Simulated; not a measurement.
**Geometry relaxation, with input and output: Ge$_{6}$H (part 1 of 2)**

System: Ge$_{6}$H (slab, 7 atoms in the cell).
Method: DFT PBE, scalar-relativistic, plane waves, PAW, PAW set soft_1, no spin polarisation.

The structure derives from an entry of the Crystallography Open Database. The input holds or restrains some coordinates. Forces given for the steps count only the free coordinates. Figures and captions count atoms from 1; the log counts them from 0 in places.

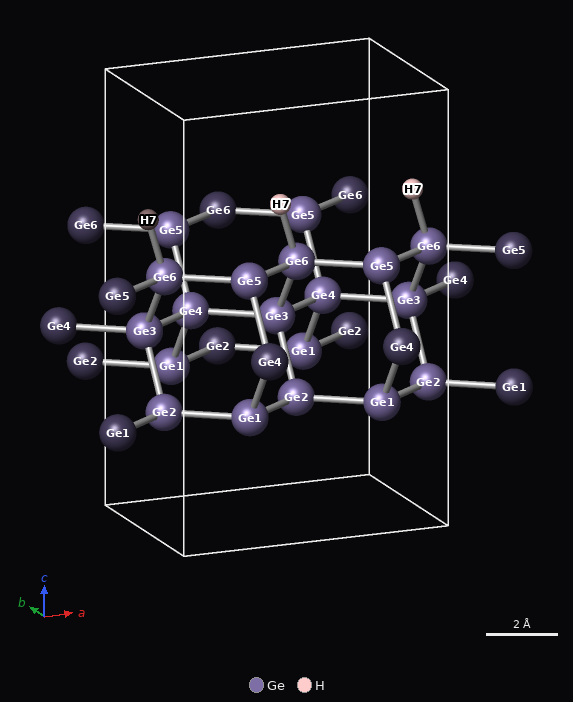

**Figure 1.** The structure as given in the input (ball-and-stick view of the 2 × 1 repeat of the cell, with the vacuum cut short, seen slightly off an axis; neighbours outside the cell are drawn fainter; atoms are numbered from 1 in the order of the input). An atom can appear more than once, as a periodic image.

## Key numbers

- outcome: converged under the restraints of the input
- electrons treated: 85
- free energy: −25782.2360 eV
- work function, top face: 4.62 eV
- work function, bottom face: 4.55 eV
- Fermi energy: −0.747 eV
- gap on the k-point mesh: none (metallic)
- final volume: 458.29 Å³
- work function (upper face): 4.62 eV
- largest force (length of the vector) at the end, held atoms and coordinates included: 1.053 eV/Å
- hardware: 4 threads of Arm Neoverse V1, 24 GiB of memory available, shared host
- wall time: 53 s (CPU time 3.4 min)
- peak memory: 0.98 GiB

## Notes

Warnings of the run: the exchange-correlation potential is rough where the density is thin.

## The input
```yaml
crystal:
  lattice:
    - [4.0740542216, 0.0, 0.0]
    - [0.0, 5.761582734, 0.0]
    - [0.0, 0.0, 19.5242196567]
  atoms:
    - { symbol: Ge, position: [0.5, 0.0, 0.204873745] }
    - { symbol: Ge, position: [0.0, 0.25, 0.204873745] }
    - { symbol: Ge, position: [0.0, 0.500515658, 0.3087424243] }
    - { symbol: Ge, position: [0.5, 0.749484342, 0.3087424243] }
    - { symbol: Ge, position: [0.5, 0.0069199668, 0.410987983] }
    - { symbol: Ge, position: [0.0, 0.2430800332, 0.410987983] }
    - { symbol: H, position: [0.8333333333, 0.1735866335, 0.5064282178] }
basis:
  ecutwfc: 420
kpoints:
  mp_grid: { grid: [7, 5, 1] }
hamiltonian:
  xc: pbe
  pseudopotentials: { kind: paw, paw: { folder: soft_1 } }
scf:
  occupations: { method: gaussian, width: 0.1 }
output:
  forces: true
  eigenvalues: true
  write_density: true
  write_potential: true
  elf: true
  volumetric_format: npy
relax:
  adjacent_minimum: "off"
  f_tol: 0.025
  max_steps: 16
  constraints: [{ sites: [0, 1, 2, 3, 4, 5] }, { sites: [6], fix: xy }]
efield:
  axis: 3
  dipole_correction: true
  ramp_width: 0.04
```

Launch command:
```bash
dft run input.yaml --threads 4 --pin off --max-ram 12288MiB --backend cpu --events-out ev --progress --plain --runs-dir out
```

## The program's output
```
Engine: dft, aarch64-unknown-linux-gnu
Pseudopotentials: kind: paw
Pseudopotential: Ge, paw, valence charge 14, recommended cutoff 420 eV (normal), [file]
Pseudopotential: H, paw, valence charge 1, recommended cutoff 420 eV (normal), [file]
Functional definition: PBE
  parameter kappa = 0.804
  parameter beta = 0.06672455060314922
  exchange = pbe_x(kappa = kappa, mu = beta*pi^2/3)
  correlation = pbe_c(beta = beta)
Crystal: 7 atoms, lattice volume = 458.292 Å³
Basis set: ecut = 420 eV, 8999 PW (Γ), exchange–correlation on 60×80×270 points (8 copies of the dense FFT grid, shifted against one another)
Bands: 51, of which v1, the nominal top of the filled ones, is band 43 counted from 1 (42 counted from 0)
Symmetry: 1 space group operations
Space group: P1 (ITA 1), of the structure as read, at distance tolerance 7.7e-5 Å
k-points: 18 of 35 (time reversal used)
Non-local potential: Ge, projectors of the file, l = 0: 2, l = 1: 2, l = 2: 3, l = 3: 1
Non-local potential: H, projectors of the file, l = 0: 2, l = 1: 1
PAW form: soft (Blöchl's): semilocal exchange-correlation on the pseudo side does not see the compensation charge
PAW one-centre angular grid: Ge, 590 points (default); XC on 64 Gauss nodes
PAW one-centre angular grid: H, 110 points (default); XC on 64 Gauss nodes
Initial density: superposition of atomic densities (neutral atoms: chi_scale 0, normalization atom)
Initial wavefunctions: pseudopotential atomic-orbital guess
Functional: x = pbe(κ = 0.804, μ = 0.2195149727645171), c = pbe(β = 0.06672455060314922)
iter 1 solved again at ethr=2.27e-3 eV; its pass at ethr=3.10e-3 eV (dr2=1.93e0 eV) is discarded
SCF iter   1: F=—  HF=-25782.288496 eV  |F-HF|=—  |Δ(HF+E_count)|=         —  Δρ=1.83e-2  dr2=1.95e0  ethr=2.27e-3  p=0.000 e·Å  D=1.28e-6 V/Å  ΔV_dip=-0.00 eV  dr2_dipole=1.02e-1  V_vac-E_F(+/−)=5.79/5.79 eV  ⟨swp⟩=1.0  Hψ=4664  notcnv=0
efield: sawtooth ramp at fractional position 0.8357 (placed from the atoms, in the widest stretch of the axis that holds none; the zero of the levels goes with the place), width 0.0400; the density the first Hamiltonian is built on has a dipole p = 0.000 e·Å; the dipole correction subtracts the counter field D = 1.28e-6 V/Å, which shifts the + side's vacuum level by -0.00 eV against the − side's; the planar-averaged density in the ramp window peaks in size at 1.8e-6 e/Å³
preconditioner: auto → LDOS  [insulator: Δε(μ)=0.184 eV  Ē_g=21.422 eV  σ=0.100 eV  W_gap=0.71  n_scr=72 (ndim 8)  ℏωp=16.0 eV  f_vac=0.596  D(μ)=0.68/eV (n_scr^D=2)  ε∞_Penn≈1.6  β→1.0]
SCF iter   2: F=—  HF=-25782.052784 eV  |F-HF|=—  |Δ(HF+E_count)|=   2.36e-1  Δρ=8.74e-3  dr2=7.40e-1  ethr=2.27e-3  p=-0.128 e·Å  D=-5.07e-2 V/Å  ΔV_dip=0.99 eV  dr2_dipole=1.63e-1  V_vac-E_F(+/−)=5.38/4.39 eV  ⟨swp⟩=3.9  Hψ=1912  notcnv=0  defer=19
SCF iter   3: F=—  HF=-25781.939738 eV  |F-HF|=—  |Δ(HF+E_count)|=   1.13e-1  Δρ=3.37e-3  dr2=2.46e-1  ethr=8.71e-4  p=-0.003 e·Å  D=-1.22e-3 V/Å  ΔV_dip=0.02 eV  dr2_dipole=1.08e-1  V_vac-E_F(+/−)=4.71/4.69 eV  ⟨swp⟩=3.1  Hψ=1341  notcnv=0  defer=45
SCF iter   4: F=—  HF=-25781.908981 eV  |F-HF|=—  |Δ(HF+E_count)|=   3.08e-2  Δρ=1.38e-3  dr2=1.82e-2  ethr=2.89e-4  p=-0.060 e·Å  D=-2.36e-2 V/Å  ΔV_dip=0.46 eV  dr2_dipole=3.88e-4  V_vac-E_F(+/−)=5.04/4.58 eV  ⟨swp⟩=2.1  Hψ=1088  notcnv=0  defer=44
SCF iter   5: F=—  HF=-25781.903838 eV  |F-HF|=—  |Δ(HF+E_count)|=   5.14e-3  Δρ=3.13e-4  dr2=8.90e-4  ethr=2.14e-5  p=-0.069 e·Å  D=-2.71e-2 V/Å  ΔV_dip=0.53 eV  dr2_dipole=1.78e-4  V_vac-E_F(+/−)=5.07/4.54 eV  ⟨swp⟩=2.0  Hψ=1050  notcnv=0  defer=44
SCF iter   6: F=—  HF=-25781.903808 eV  |F-HF|=—  |Δ(HF+E_count)|=   3.03e-5  Δρ=9.25e-5  dr2=1.21e-4  ethr=1.05e-6  p=-0.073 e·Å  D=-2.88e-2 V/Å  ΔV_dip=0.56 eV  dr2_dipole=5.34e-7  V_vac-E_F(+/−)=5.07/4.51 eV  ⟨swp⟩=2.8  Hψ=1599  notcnv=0  defer=44
SCF iter   7: F=-25781.903805 eV  HF=-25781.903807 eV  |F-HF|=1.21e-6  |Δ(HF+E_count)|=   1.03e-6  Δρ=2.83e-5  dr2=7.01e-6  ethr=1.84e-8  p=-0.075 e·Å  D=-2.94e-2 V/Å  ΔV_dip=0.57 eV  dr2_dipole=2.73e-7  V_vac-E_F(+/−)=5.08/4.51 eV  ⟨swp⟩=18.8  Hψ=8586  notcnv=0
SCF 1 converged in 7 iterations: F = -25781.903805 eV  dr2 = 7.01e-6
  greatest PAW one-centre occupation: 0.998 electrons in one spin orbital (limit 2), on the Ge atom at site 4 (counted from 0), in its partial waves of l = 2
relax step   1: F+E_penalty+E_count = -25781.90380539 eV  Δ(F+E_penalty+E_count) = +0.000e0 eV  max|allowed force component| = 1.403e0 eV/Å  Δτ_max = 0.0000 Å  (7 SCF iters, dr2 threshold 1.56e-5 eV, accepted)
Initial density: handed on by an earlier stage of this run
Initial wavefunctions: those handed on with the density
iter 1 solved again at ethr=4.09e-5 eV; its pass at ethr=3.10e-3 eV (dr2=3.48e-2 eV) is discarded
SCF iter   1: F=—  HF=-25782.146906 eV  |F-HF|=—  |Δ(HF+E_count)|=         —  Δρ=2.50e-3  dr2=3.51e-2  ethr=4.09e-5  p=-0.075 e·Å  D=-2.94e-2 V/Å  ΔV_dip=0.57 eV  dr2_dipole=4.06e-3  V_vac-E_F(+/−)=5.09/4.51 eV  ⟨swp⟩=1.4  Hψ=2709  notcnv=0  defer=44
efield: sawtooth ramp at fractional position 0.8357 (handed on by an earlier solve), width 0.0400; the density the first Hamiltonian is built on has a dipole p = -0.075 e·Å; the dipole correction subtracts the counter field D = -2.94e-2 V/Å, which shifts the + side's vacuum level by +0.57 eV against the − side's; the planar-averaged density in the ramp window peaks in size at 2.0e-6 e/Å³
preconditioner: auto → LDOS  [insulator: Δε(μ)=0.174 eV  Ē_g=21.515 eV  σ=0.100 eV  W_gap=0.70  n_scr=72 (ndim 8)  ℏωp=16.0 eV  f_vac=0.616  D(μ)=0.82/eV (n_scr^D=2)  ε∞_Penn≈1.6  β→1.0]
SCF iter   2: F=—  HF=-25782.143368 eV  |F-HF|=—  |Δ(HF+E_count)|=   3.54e-3  Δρ=1.17e-3  dr2=2.28e-2  ethr=4.09e-5  p=-0.015 e·Å  D=-6.08e-3 V/Å  ΔV_dip=0.12 eV  dr2_dipole=7.74e-3  V_vac-E_F(+/−)=4.65/4.53 eV  ⟨swp⟩=2.1  Hψ=1171  notcnv=0  defer=44
SCF iter   3: F=—  HF=-25782.139341 eV  |F-HF|=—  |Δ(HF+E_count)|=   4.03e-3  Δρ=3.68e-4  dr2=4.23e-3  ethr=2.68e-5  p=-0.045 e·Å  D=-1.79e-2 V/Å  ΔV_dip=0.35 eV  dr2_dipole=1.70e-3  V_vac-E_F(+/−)=4.87/4.52 eV  ⟨swp⟩=2.0  Hψ=1063  notcnv=0  defer=44
SCF iter   4: F=—  HF=-25782.138867 eV  |F-HF|=—  |Δ(HF+E_count)|=   4.74e-4  Δρ=9.63e-5  dr2=9.45e-5  ethr=4.98e-6  p=-0.041 e·Å  D=-1.60e-2 V/Å  ΔV_dip=0.31 eV  dr2_dipole=1.11e-5  V_vac-E_F(+/−)=4.83/4.52 eV  ⟨swp⟩=2.0  Hψ=940  notcnv=0  defer=44
SCF iter   5: F=-25782.138845 eV  HF=-25782.138846 eV  |F-HF|=6.44e-7  |Δ(HF+E_count)|=   2.13e-5  Δρ=1.82e-5  dr2=2.29e-6  ethr=1.11e-7  p=-0.040 e·Å  D=-1.56e-2 V/Å  ΔV_dip=0.30 eV  dr2_dipole=3.48e-7  V_vac-E_F(+/−)=4.83/4.52 eV  ⟨swp⟩=20.3  Hψ=9679  notcnv=0
SCF 2 converged in 5 iterations: F = -25782.138845 eV  dr2 = 2.29e-6
relax step   2: F+E_penalty+E_count = -25782.13884537 eV  Δ(F+E_penalty+E_count) = -2.350e-1 eV  max|allowed force component| = 9.420e-1 eV/Å  Δτ_max = 0.1950 Å  (5 SCF iters, dr2 threshold 1.00e-4 eV, accepted)
SCF iter   1: F=—  HF=-25782.245223 eV  |F-HF|=—  |Δ(HF+E_count)|=         —  Δρ=3.14e-3  dr2=3.90e-2  ethr=4.13e-4  p=-0.040 e·Å  D=-1.56e-2 V/Å  ΔV_dip=0.30 eV  dr2_dipole=1.96e-3  V_vac-E_F(+/−)=4.83/4.53 eV  ⟨swp⟩=4.8  Hψ=1931  notcnv=0  defer=46
efield: sawtooth ramp at fractional position 0.8357 (handed on by an earlier solve), width 0.0400; the density the first Hamiltonian is built on has a dipole p = -0.040 e·Å; the dipole correction subtracts the counter field D = -1.56e-2 V/Å, which shifts the + side's vacuum level by +0.30 eV against the − side's; the planar-averaged density in the ramp window peaks in size at 1.0e-6 e/Å³
preconditioner: auto → LDOS  [insulator: Δε(μ)=0.165 eV  Ē_g=21.551 eV  σ=0.100 eV  W_gap=0.69  n_scr=72 (ndim 8)  ℏωp=16.0 eV  f_vac=0.620  D(μ)=0.86/eV (n_scr^D=2)  ε∞_Penn≈1.6  β→1.0]
SCF iter   2: F=—  HF=-25782.237648 eV  |F-HF|=—  |Δ(HF+E_count)|=   7.57e-3  Δρ=7.90e-4  dr2=7.97e-3  ethr=4.59e-5  p=0.008 e·Å  D=3.02e-3 V/Å  ΔV_dip=-0.06 eV  dr2_dipole=2.30e-3  V_vac-E_F(+/−)=4.50/4.56 eV  ⟨swp⟩=2.0  Hψ=1343  notcnv=0  defer=45
SCF iter   3: F=—  HF=-25782.235921 eV  |F-HF|=—  |Δ(HF+E_count)|=   1.73e-3  Δρ=2.87e-4  dr2=2.17e-3  ethr=9.38e-6  p=-0.012 e·Å  D=-4.72e-3 V/Å  ΔV_dip=0.09 eV  dr2_dipole=8.24e-4  V_vac-E_F(+/−)=4.63/4.54 eV  ⟨swp⟩=2.4  Hψ=1509  notcnv=0  defer=45
SCF iter   4: F=—  HF=-25782.235629 eV  |F-HF|=—  |Δ(HF+E_count)|=   2.93e-4  Δρ=7.29e-5  dr2=3.84e-5  ethr=2.56e-6  p=-0.008 e·Å  D=-3.35e-3 V/Å  ΔV_dip=0.07 eV  dr2_dipole=1.83e-7  V_vac-E_F(+/−)=4.61/4.55 eV  ⟨swp⟩=2.0  Hψ=960  notcnv=0  defer=45
SCF iter   5: F=-25782.235617 eV  HF=-25782.235618 eV  |F-HF|=3.29e-7  |Δ(HF+E_count)|=   1.11e-5  Δρ=1.51e-5  dr2=1.45e-6  ethr=4.52e-8  p=-0.008 e·Å  D=-3.25e-3 V/Å  ΔV_dip=0.06 eV  dr2_dipole=2.38e-7  V_vac-E_F(+/−)=4.61/4.55 eV  ⟨swp⟩=20.2  Hψ=9519  notcnv=0
SCF 3 converged in 5 iterations: F = -25782.235617 eV  dr2 = 1.45e-6
relax step   3: F+E_penalty+E_count = -25782.23561728 eV  Δ(F+E_penalty+E_count) = -9.677e-2 eV  max|allowed force component| = 7.021e-2 eV/Å  Δτ_max = 0.1950 Å  (5 SCF iters, dr2 threshold 5.55e-5 eV, accepted)
SCF iter   1: F=—  HF=-25782.235998 eV  |F-HF|=—  |Δ(HF+E_count)|=         —  Δρ=1.88e-4  dr2=1.26e-4  ethr=1.34e-6  p=-0.008 e·Å  D=-3.25e-3 V/Å  ΔV_dip=0.06 eV  dr2_dipole=2.62e-6  V_vac-E_F(+/−)=4.61/4.55 eV  ⟨swp⟩=2.2  Hψ=1470  notcnv=0  defer=9
efield: sawtooth ramp at fractional position 0.8357 (handed on by an earlier solve), width 0.0400; the density the first Hamiltonian is built on has a dipole p = -0.008 e·Å; the dipole correction subtracts the counter field D = -3.25e-3 V/Å, which shifts the + side's vacuum level by +0.06 eV against the − side's; the planar-averaged density in the ramp window peaks in size at 1.0e-6 e/Å³
preconditioner: auto → LDOS  [insulator: Δε(μ)=0.166 eV  Ē_g=21.527 eV  σ=0.100 eV  W_gap=0.69  n_scr=72 (ndim 8)  ℏωp=16.0 eV  f_vac=0.620  D(μ)=0.85/eV (n_scr^D=2)  ε∞_Penn≈1.6  β→1.0]
SCF iter   2: F=—  HF=-25782.235981 eV  |F-HF|=—  |Δ(HF+E_count)|=   1.74e-5  Δρ=4.81e-5  dr2=2.08e-5  ethr=1.48e-7  p=-0.010 e·Å  D=-4.14e-3 V/Å  ΔV_dip=0.08 eV  dr2_dipole=1.26e-6  V_vac-E_F(+/−)=4.63/4.55 eV  ⟨swp⟩=2.0  Hψ=1287  notcnv=0  defer=9
SCF iter   3: F=—  HF=-25782.235963 eV  |F-HF|=—  |Δ(HF+E_count)|=   1.76e-5  Δρ=1.52e-5  dr2=2.05e-6  ethr=2.44e-8  p=-0.010 e·Å  D=-3.80e-3 V/Å  ΔV_dip=0.07 eV  dr2_dipole=2.29e-7  V_vac-E_F(+/−)=4.62/4.55 eV  ⟨swp⟩=2.0  Hψ=1637  notcnv=0  defer=9
SCF iter   4: F=-25782.235962 eV  HF=-25782.235962 eV  |F-HF|=3.69e-8  |Δ(HF+E_count)|=   8.70e-7  Δρ=2.88e-6  dr2=5.52e-8  ethr=1.18e-10  p=-0.010 e·Å  D=-3.85e-3 V/Å  ΔV_dip=0.08 eV  dr2_dipole=7.94e-9  V_vac-E_F(+/−)=4.62/4.55 eV  ⟨swp⟩=14.1  Hψ=6992  notcnv=0
SCF 4 converged in 4 iterations: F = -25782.235962 eV  dr2 = 5.52e-8
relax step   4: F+E_penalty+E_count = -25782.23596224 eV  Δ(F+E_penalty+E_count) = -3.450e-4 eV  max|allowed force component| = 4.645e-3 eV/Å  Δτ_max = 0.0106 Å  (4 SCF iters, accepted)
```

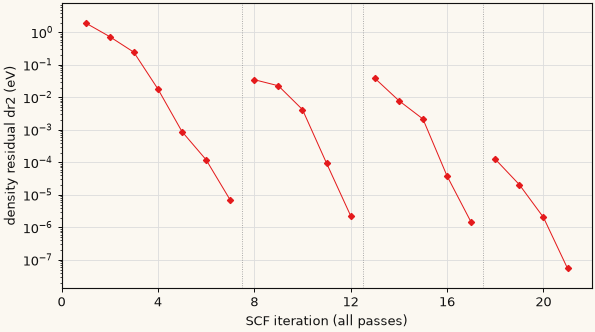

**Figure 2.** Convergence of the self-consistent field: density residual dr2 against the SCF iteration. The dotted lines part the SCF passes of the relaxation: geometry steps, rejected trials and re-solves on a re-selected basis. The passes take 7, 5, 5 and 4 iterations.

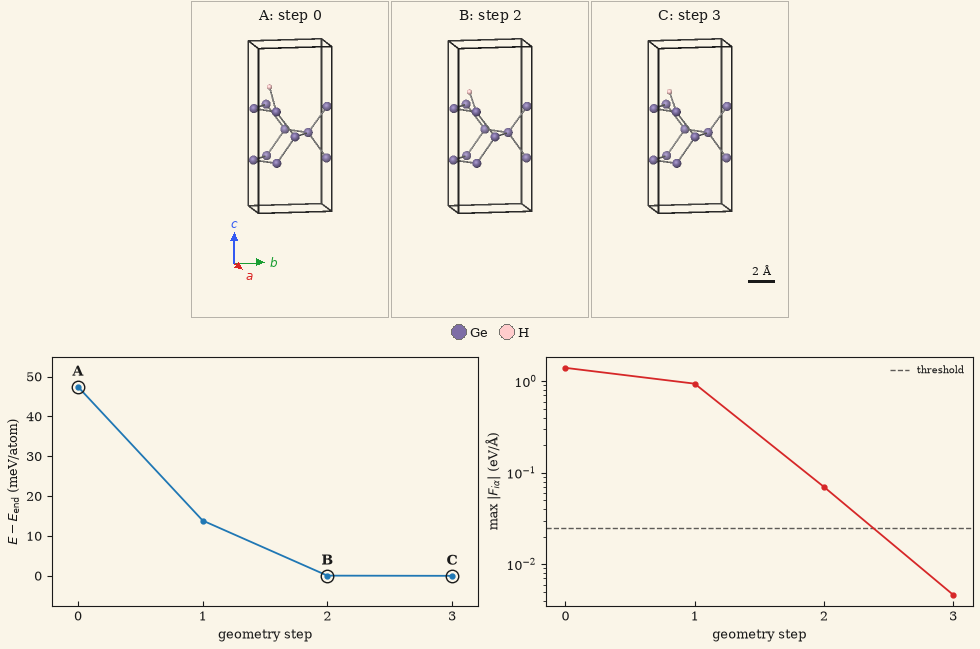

**Figure 3.** Frames of the restrained relaxation (ball-and-stick view of the cell of the calculation, with the vacuum cut short, seen slightly off an axis) above the curves, on which the letters mark them (the first geometry is step 0 here and step 1 in the log).
